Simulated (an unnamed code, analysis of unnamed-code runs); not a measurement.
# A defect in a sheet: S_Sn in monolayer SnS, part 2 of 3

We look for the structure, spin, formation energy and gap states of neutral S_Sn in monolayer SnS. Model: a cell of 36 host atoms with 1 Sn taken out and 1 S put in.

unnamed code; plane-wave PAW DFT, PBE and HSE06; supercells relaxed in a periodic cell with vacuum, the primitive cell and the final single points with the Coulomb interaction cut along the normal.

So far, gap on the k-mesh (eV): step 4 (band edges against the vacuum level) 1.80.

## Step 5: Relaxing the neutral defect

Level of this step: plane-wave PAW DFT, PBE, fully periodic cell with vacuum; relaxation of a defect in a monolayer at fixed charge, a uniform background where charged (unnamed code).

Atoms start from random displacements, so no symmetry is imposed. The relaxation runs in a plain periodic cell, 17 Å high against 33 Å with the cut-off, with 14 Å between the perfect sheet and its image; that is cheaper, but a defect with a dipole feels the field of its images there.

File q0.relax_smeared/input.yaml:

```yaml
crystal:
  lattice:
    - [12.96173691, 0.0, 0.0]
    - [0.0, 12.21947589, 0.0]
    - [0.0, 0.0, 17.0]
  atoms:
    - { symbol: Sn, position: [-0.00458637, -6.53e-06, 0.4204361] }
    - { symbol: Sn, position: [0.16218832, 0.16665288, 0.57959318] }
    - { symbol: S, position: [0.30477253, -1.25e-06, 0.57421657] }
    - { symbol: S, position: [0.13821201, 0.16669799, 0.42571323] }
    - { symbol: Sn, position: [-0.00447315, 0.33330927, 0.42037577] }
    - { symbol: Sn, position: [0.16217294, 0.4999896, 0.57964228] }
    - { symbol: S, position: [0.3049165, 0.3333489, 0.5742798] }
    - { symbol: S, position: [0.13818398, 0.49998932, 0.42576709] }
    - { symbol: Sn, position: [-0.00455864, 0.66664376, 0.42041014] }
    - { symbol: Sn, position: [0.16208144, 0.83331788, 0.57956551] }
    - { symbol: S, position: [0.30480227, 0.66666033, 0.57427537] }
    - { symbol: S, position: [0.13806547, 0.8333482, 0.42569764] }
    - { symbol: Sn, position: [0.32884351, 9.6e-07, 0.42034398] }
    - { symbol: Sn, position: [0.49548783, 0.16663443, 0.57962913] }
    - { symbol: S, position: [0.63821476, -1.473e-05, 0.57429005] }
    - { symbol: S, position: [0.47151502, 0.16663971, 0.4257519] }
    - { symbol: Sn, position: [0.32884765, 0.33332817, 0.42040043] }
    - { symbol: S, position: [0.49544567, 0.49996618, 0.57963931] }
    - { symbol: S, position: [0.63810174, 0.33332031, 0.57428174] }
    - { symbol: S, position: [0.47155687, 0.50005333, 0.42575574] }
    - { symbol: Sn, position: [0.32885007, 0.66664334, 0.42040269] }
    - { symbol: Sn, position: [0.49549676, 0.83333233, 0.57965602] }
    - { symbol: S, position: [0.63813071, 0.66671212, 0.57428668] }
    - { symbol: S, position: [0.47148683, 0.83335508, 0.42577429] }
    - { symbol: Sn, position: [0.66214042, -2.355e-05, 0.42041165] }
    - { symbol: Sn, position: [0.82882341, 0.16670155, 0.57964413] }
    - { symbol: S, position: [0.97145939, 3.316e-05, 0.57430825] }
    - { symbol: S, position: [0.80479825, 0.16668003, 0.42577001] }
    - { symbol: Sn, position: [0.66215788, 0.33330682, 0.42039476] }
    - { symbol: Sn, position: [0.82883344, 0.49998603, 0.5795955] }
    - { symbol: S, position: [0.9715117, 0.33337388, 0.57424408] }
    - { symbol: S, position: [0.8047402, 0.50002124, 0.42573164] }
    - { symbol: Sn, position: [0.66208925, 0.66664751, 0.42040489] }
    - { symbol: Sn, position: [0.82876206, 0.83333762, 0.57962369] }
    - { symbol: S, position: [0.97149385, 0.66669007, 0.57429125] }
    - { symbol: S, position: [0.80483543, 0.83332409, 0.42573514] }
basis:
  ecutwfc: 420
  xc_grid: 2
hamiltonian:
  xc: pbe
kpoints:
  mp_grid: { grid: [1, 1, 1] }
scf:
  occupations: { method: fermi_dirac, width: 0.01 }
  max_iter: 60
output:
  forces: true
relax:
  f_tol: 0.02
  max_steps: 80
  random_displacement: { amplitude: 0.05, seed: 6671 }
```

Run with:

```bash
$ dft run input.yaml --threads 4 --pin off --max-ram 10362MiB --backend cpu --events-out ev --progress --plain --runs-dir out
```

Numbers of over 12 decimals in the logs are rounded to 6 here.

The log of the run:

```text
[...]
Crystal: 36 atoms, lattice volume = 2692.556 Å³
Basis set: ecut = 420 eV, 52619 PW (Γ), exchange–correlation on 180×180×240 points (8 copies of the dense FFT grid, shifted against one another)
Bands: 212, of which v1, the nominal top of the filled ones, is band 176 counted from 1 (175 counted from 0)
Symmetry: 1 space group operations
k-points: 1
[...]
SCF iter   1: F=—  HF=-119561.965051 eV  |F-HF|=—  |Δ(HF+E_count)|=         —  Δρ=4.76e-3  dr2=1.42e0  ethr=1.77e-3  ⟨swp⟩=7.0  Hψ=802  notcnv=0  defer=13
[...]
SCF iter  34: F=-119561.779587 eV  HF=-119561.779592 eV  |F-HF|=5.33e-6  |Δ(HF+E_count)|=   3.36e-7  Δρ=9.48e-6  dr2=6.88e-6  ethr=2.84e-9  ⟨swp⟩=2.0  Hψ=478  notcnv=0
SCF 1 converged in 34 iterations: F = -119561.779587 eV  dr2 = 6.88e-6
[...]
relax step   1: F+E_penalty+E_count = -119561.77958677 eV  Δ(F+E_penalty+E_count) = +0.000e0 eV  max|allowed force component| = 1.196e0 eV/Å  Δτ_max = 0.0000 Å  (34 SCF iters, dr2 threshold 1.00e-5 eV, accepted)
[...]
relax step   2: F+E_penalty+E_count = -119562.48631916 eV  Δ(F+E_penalty+E_count) = -7.067e-1 eV  max|allowed force component| = 2.251e0 eV/Å  Δτ_max = 0.1945 Å  (11 SCF iters, dr2 threshold 8.94e-5 eV, accepted)
relax step   3: F+E_penalty+E_count = -119563.02704053 eV  Δ(F+E_penalty+E_count) = -5.407e-1 eV  max|allowed force component| = 6.977e-1 eV/Å  Δτ_max = 0.1982 Å  (9 SCF iters, dr2 threshold 1.00e-4 eV, accepted)
relax step   4: F+E_penalty+E_count = -119563.29704243 eV  Δ(F+E_penalty+E_count) = -2.700e-1 eV  max|allowed force component| = 1.460e0 eV/Å  Δτ_max = 0.1964 Å  (7 SCF iters, dr2 threshold 4.68e-5 eV, accepted)
relax step   5: F+E_penalty+E_count = -119563.73228114 eV  Δ(F+E_penalty+E_count) = -4.352e-1 eV  max|allowed force component| = 6.903e-1 eV/Å  Δτ_max = 0.1960 Å  (6 SCF iters, dr2 threshold 1.00e-4 eV, accepted)
relax step   6: F+E_penalty+E_count = -119563.76859181 eV  Δ(F+E_penalty+E_count) = -3.631e-2 eV  max|allowed force component| = 1.691e0 eV/Å  Δτ_max = 0.1941 Å  (7 SCF iters, dr2 threshold 1.00e-4 eV, accepted)
relax step   7: F+E_penalty+E_count = -119563.95048130 eV  Δ(F+E_penalty+E_count) = -1.819e-1 eV  max|allowed force component| = 3.919e-1 eV/Å  Δτ_max = 0.2000 Å  (7 SCF iters, dr2 threshold 1.00e-4 eV, accepted)
relax step   8: F+E_penalty+E_count = -119563.89939130 eV  Δ(F+E_penalty+E_count) = +5.109e-2 eV  max|allowed force component| = 3.376e-1 eV/Å  Δτ_max = 0.2000 Å  (8 SCF iters, dr2 threshold 9.60e-6 eV, rejected (line search))
relax step   9: F+E_penalty+E_count = -119564.00642229 eV  Δ(F+E_penalty+E_count) = -5.594e-2 eV  max|allowed force component| = 6.394e-2 eV/Å  Δτ_max = 0.0954 Å  (10 SCF iters, accepted)
relax step  10: F+E_penalty+E_count = -119564.01068821 eV  Δ(F+E_penalty+E_count) = -4.266e-3 eV  max|allowed force component| = 3.529e-2 eV/Å  Δτ_max = 0.0446 Å  (9 SCF iters, accepted)
relax step  11: F+E_penalty+E_count = -119564.01410399 eV  Δ(F+E_penalty+E_count) = -3.416e-3 eV  max|allowed force component| = 4.132e-2 eV/Å  Δτ_max = 0.0397 Å  (8 SCF iters, accepted)
relax step  12: F+E_penalty+E_count = -119563.99349926 eV  Δ(F+E_penalty+E_count) = +2.060e-2 eV  max|allowed force component| = 2.012e-1 eV/Å  Δτ_max = 0.0709 Å  (8 SCF iters, dr2 threshold 5.20e-7 eV, rejected (line search))
relax step  13: F+E_penalty+E_count = -119564.01769955 eV  Δ(F+E_penalty+E_count) = -3.596e-3 eV  max|allowed force component| = 3.408e-2 eV/Å  Δτ_max = 0.0348 Å  (9 SCF iters, accepted)
relax step  14: F+E_penalty+E_count = -119564.01990388 eV  Δ(F+E_penalty+E_count) = -2.204e-3 eV  max|allowed force component| = 3.370e-2 eV/Å  Δτ_max = 0.0462 Å  (7 SCF iters, dr2 threshold 7.90e-7 eV, accepted)
relax step  15: F+E_penalty+E_count = -119564.02082642 eV  Δ(F+E_penalty+E_count) = -9.225e-4 eV  max|allowed force component| = 1.901e-2 eV/Å  Δτ_max = 0.0264 Å  (7 SCF iters, dr2 threshold 7.73e-7 eV, accepted)
relax step  16: F+E_penalty+E_count = -119564.02082650 eV  Δ(F+E_penalty+E_count) = -7.916e-8 eV  max|allowed force component| = 1.901e-2 eV/Å  Δτ_max = 0.0000 Å  (3 SCF iters, accepted)
[...]
relax step  17: F+E_penalty+E_count = -119564.02136321 eV  Δ(F+E_penalty+E_count) = -5.367e-4 eV  max|allowed force component| = 1.022e-2 eV/Å  Δτ_max = 0.0265 Å  (7 SCF iters, accepted)
SCF converged after 7 iterations
Free energy (F): -119564.021363 eV
[...]
Internal energy: -119564.021363 eV  (E = F + TS)
E sigma→0 (E₀):  -119564.021363 eV
Fermi energy:    0.105209 eV
[...]
--- Forces (eV/Å), atoms counted from 1 ---
  atom   1  Sn     0.00238170     0.00179421     0.00263281
  atom   2  Sn    -0.00714126     0.00198903    -0.00013050
  atom   3  S      0.00312164     0.00142896     0.00193345
  atom   4  S     -0.00099633    -0.00342573     0.00096202
  atom   5  Sn    -0.00121989     0.00346547     0.00473898
  atom   6  Sn    -0.01022086     0.00306057    -0.00266115
  atom   7  S     -0.00037922    -0.00319039     0.00200441
  atom   8  S      0.00548050    -0.00495247     0.00058374
  atom   9  Sn    -0.00649936     0.00097721     0.00518162
  atom  10  Sn    -0.00836948     0.00059481     0.00148857
  atom  11  S     -0.00032649     0.00016287    -0.00109267
  atom  12  S      0.00309639     0.00131728    -0.00108922
  atom  13  Sn     0.00211231    -0.00457849    -0.00708635
  atom  14  Sn    -0.00177392    -0.00405216     0.00041700
  atom  15  S      0.00181619     0.00449176     0.00443932
  atom  16  S     -0.00015854     0.00140334    -0.00031339
  atom  17  Sn    -0.00275654     0.00640608    -0.00817997
  atom  18  S     -0.00312228     0.00483942    -0.00805715
  atom  19  S      0.00247783     0.00183894     0.00309892
  atom  20  S      0.00679130    -0.00506590     0.00650477
  atom  21  Sn     0.00097042    -0.00218171    -0.00782851
  atom  22  Sn     0.00739358    -0.00205234    -0.00027279
  atom  23  S     -0.00670698    -0.00305617     0.00157475
  atom  24  S     -0.00583403     0.00225232    -0.00038320
[...]
atom  29  Sn     0.00424457    -0.00434874     0.00428726
  atom  30  Sn     0.00027671     0.00016921    -0.00009652
  atom  31  S      0.00066704     0.00058268    -0.00082374
  atom  32  S     -0.00141076     0.00176305    -0.00107098
  atom  33  Sn     0.00868444     0.00530135    -0.00046595
  atom  34  Sn     0.00089512     0.00068685    -0.00416559
  atom  35  S      0.00525811    -0.00054223     0.00189913
  atom  36  S      0.00212877    -0.00878010    -0.00163171
  max |Σ_I F_I| component: 5.49e-5 eV/Å
--- Relaxed structure (17 steps of the walk, 15 accepted, 0 SCFs on fresh bases) ---
  F+E_penalty+E_count = -119564.02136321 eV   max|allowed force component| = 1.022e-2 eV/Å
  atoms:
    - { symbol: Sn, position: [0.003808, -0.001779, 0.415518] }
    - { symbol: Sn, position: [0.157069, 0.168801, 0.581616] }
    - { symbol: S, position: [0.302240, 0.001634, 0.573809] }
    - { symbol: S, position: [0.141084, 0.171962, 0.425052] }
    - { symbol: Sn, position: [-0.004065, 0.337558, 0.418757] }
    - { symbol: Sn, position: [0.157738, 0.500641, 0.583559] }
    - { symbol: S, position: [0.291932, 0.337413, 0.571530] }
    - { symbol: S, position: [0.130514, 0.507054, 0.428897] }
    - { symbol: Sn, position: [-0.008334, 0.670533, 0.421107] }
    - { symbol: Sn, position: [0.165115, 0.831482, 0.586008] }
    - { symbol: S, position: [0.302744, 0.667207, 0.580289] }
    - { symbol: S, position: [0.147535, 0.822580, 0.430300] }
    - { symbol: Sn, position: [0.324045, 0.003725, 0.420638] }
    - { symbol: Sn, position: [0.485434, 0.164347, 0.579091] }
    - { symbol: S, position: [0.629640, 0.006331, 0.571765] }
    - { symbol: S, position: [0.462116, 0.170372, 0.425988] }
    - { symbol: Sn, position: [0.323066, 0.337606, 0.422794] }
    - { symbol: S, position: [0.538278, 0.449686, 0.568457] }
    - { symbol: S, position: [0.643897, 0.317255, 0.565573] }
    - { symbol: S, position: [0.492529, 0.480590, 0.453757] }
    - { symbol: Sn, position: [0.322372, 0.672297, 0.430575] }
    - { symbol: Sn, position: [0.498028, 0.833214, 0.582819] }
    - { symbol: S, position: [0.654240, 0.689685, 0.573422] }
    - { symbol: S, position: [0.466575, 0.833351, 0.428407] }
    - { symbol: Sn, position: [0.659032, 0.002104, 0.418941] }
    - { symbol: Sn, position: [0.843069, 0.159615, 0.574702] }
    - { symbol: S, position: [0.982384, 0.003476, 0.564818] }
    - { symbol: S, position: [0.809991, 0.163339, 0.422270] }
    - { symbol: Sn, position: [0.673410, 0.329582, 0.406468] }
    - { symbol: Sn, position: [0.823314, 0.503239, 0.577559] }
    - { symbol: S, position: [0.970673, 0.334676, 0.572066] }
    - { symbol: S, position: [0.802301, 0.499568, 0.423534] }
    - { symbol: Sn, position: [0.657921, 0.675147, 0.422764] }
    - { symbol: Sn, position: [0.816434, 0.833356, 0.581968] }
    - { symbol: S, position: [0.960712, 0.670099, 0.573474] }
    - { symbol: S, position: [0.802258, 0.843925, 0.425870] }
```

It took 3.5 min on 4 threads of Arm Neoverse V1, shared host; peak memory 2.2 GiB; 14 min of CPU time.

In the next tables energies count from the displaced start, and moves from the positions in the input.

The steps of the relaxation:

| step | energy less that of the first step (eV) | largest force component (eV/Å) |
| --- | --- | --- |
| 1 | 0.0000 | 1.1958 |
| 2 | -0.7067 | 2.2506 |
| 3 | -1.2475 | 0.6977 |
| 4 | -1.5175 | 1.4595 |
| 5 | -1.9527 | 0.6903 |
| 6 | -1.9890 | 1.6909 |
| 7 | -2.1709 | 0.3919 |
| 8 | -2.1198 | 0.3376 |
| 9 | -2.2268 | 0.0639 |
| 10 | -2.2311 | 0.0353 |
| 11 | -2.2345 | 0.0413 |
| 12 | -2.2139 | 0.2012 |
| 13 | -2.2381 | 0.0341 |
| 14 | -2.2403 | 0.0337 |
| 15 | -2.2412 | 0.0190 |
| 16 | -2.2412 | 0.0190 |
| 17 | -2.2418 | 0.0102 |

Relaxation steps 8, 12 were tried and not accepted.

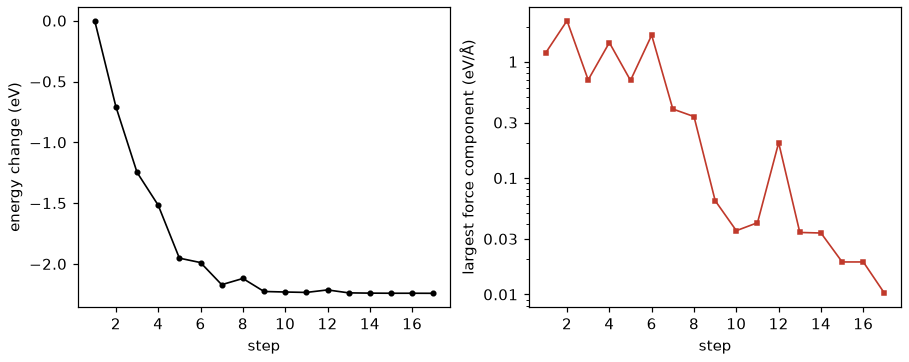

Energy and largest force along the relaxation.

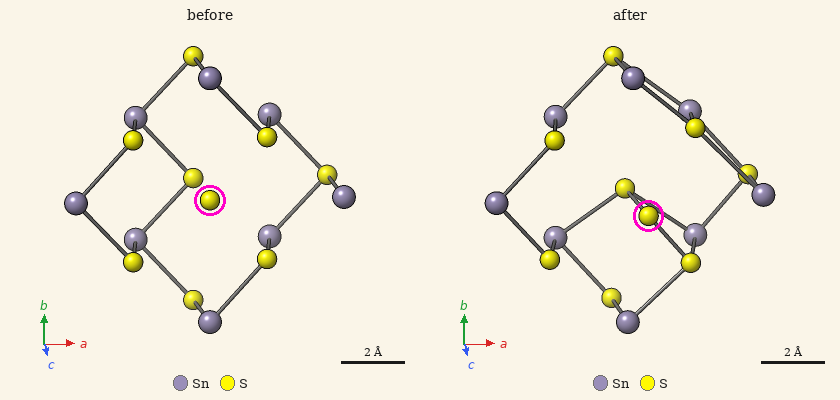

Before and after: the atoms that start within 5 Å of the centre. S18, which moves most, is ringed if it is among them.

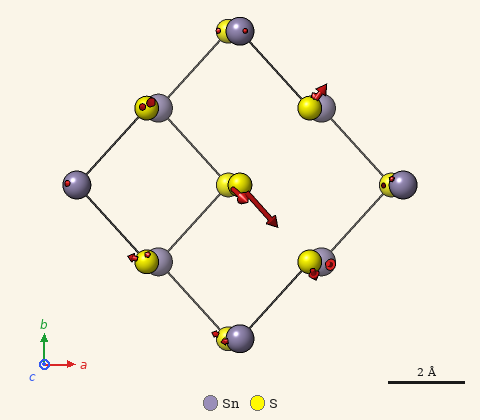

Displacements in the relaxation from the typed sites near the centre, exaggerated, the mean shift taken out; the longest in the cell stands for 0.84 Å.

The atoms that moved most (Å, from the sites as typed, ahead of the random displacement, the mean shift of all atoms taken out):

| atom | dx | dy | dz | length |
| --- | --- | --- | --- | --- |
| S18 | 0.547 | -0.612 | -0.192 | 0.842 |
| S20 | 0.263 | -0.235 | 0.474 | 0.591 |
| S23 | 0.200 | 0.284 | -0.016 | 0.348 |
| Sn29 | 0.137 | -0.043 | -0.239 | 0.279 |
| S19 | 0.067 | -0.193 | -0.150 | 0.254 |
| S27 | 0.133 | 0.045 | -0.163 | 0.215 |
| Sn26 | 0.176 | -0.084 | -0.086 | 0.213 |
| Sn21 | -0.093 | 0.072 | 0.171 | 0.207 |

Final coordinates:

```xyz
36
Lattice="12.9617 0.0000 0.0000 0.0000 12.2195 0.0000 0.0000 0.0000 17.0000" Properties=species:S:1:pos:R:3
Sn    0.0494   -0.0217    7.0638
Sn    2.0359    2.0627    9.8875
S     3.9176    0.0200    9.7548
S     1.8287    2.1013    7.2259
Sn   -0.0527    4.1248    7.1189
Sn    2.0446    6.1176    9.9205
S     3.7840    4.1230    9.7160
S     1.6917    6.1959    7.2913
Sn   -0.1080    8.1936    7.1588
Sn    2.1402   10.1603    9.9621
S     3.9241    8.1529    9.8649
S     1.9123   10.0515    7.3151
Sn    4.2002    0.0455    7.1508
Sn    6.2921    2.0082    9.8445
S     8.1612    0.0774    9.7200
S     5.9898    2.0819    7.2418
Sn    4.1875    4.1254    7.1875
S     6.9770    5.4949    9.6638
S     8.3460    3.8767    9.6147
S     6.3840    5.8726    7.7139
Sn    4.1785    8.2151    7.3198
Sn    6.4553   10.1814    9.9079
S     8.4801    8.4276    9.7482
S     6.0476   10.1831    7.2829
Sn    8.5422    0.0257    7.1220
Sn   10.9276    1.9504    9.7699
S    12.7334    0.0425    9.6019
S    10.4989    1.9959    7.1786
Sn    8.7286    4.0273    6.9099
Sn   10.6716    6.1493    9.8185
S    12.5816    4.0896    9.7251
S    10.3992    6.1045    7.2001
Sn    8.5278    8.2499    7.1870
Sn   10.5824   10.1832    9.8935
S    12.4525    8.1883    9.7491
S    10.3987   10.3123    7.2398
```

The atoms nearest to the centre after the run:

| atom | distance (Å) |
| --- | --- |
| S18 | 0.850 |
| S20 | 2.153 |
| S19 | 2.957 |
| S23 | 3.102 |
| S11 | 3.227 |
| S7 | 3.305 |
| Sn21 | 3.986 |
| Sn17 | 4.005 |
| Sn33 | 4.016 |

Among the atoms that came to bonding distance: S19–S18 2.12 Å (from 2.75); S20–S18 2.07 Å (from 2.63).

All neutral relaxations:

| moment (μB) | filling | outcome | structures computed | largest displacement from the input (Å) | added thickness (Å) | time |
| --- | --- | --- | --- | --- | --- | --- |
| 0 | fixed | not converged | - | - | - | 44 s |
| 0 | smeared | converged | 17 | 0.84 | 0.34 | 3.5 min |

With the common shift of the atoms taken out, the largest displacement is 0.84 Å, and the sheet with its defect is 0.34 Å thicker than the perfect one.

(Part 2 of 3 ends here.)

[Logs are printed without paths, hosts, clocks, repeated set-up lines and the standing remarks that a program may print on its own settings, such as how far it seeks lower states.]

[Hosts, paths, dates, database ids (printed as entryN), source tags and the programs' standing remarks are cut or masked in the printed files.]

[Maps of the electrostatic potential energy from the unnamed code leave out the sawtooth potential of an applied field or a dipole correction, so their vacuum need not be flat.]
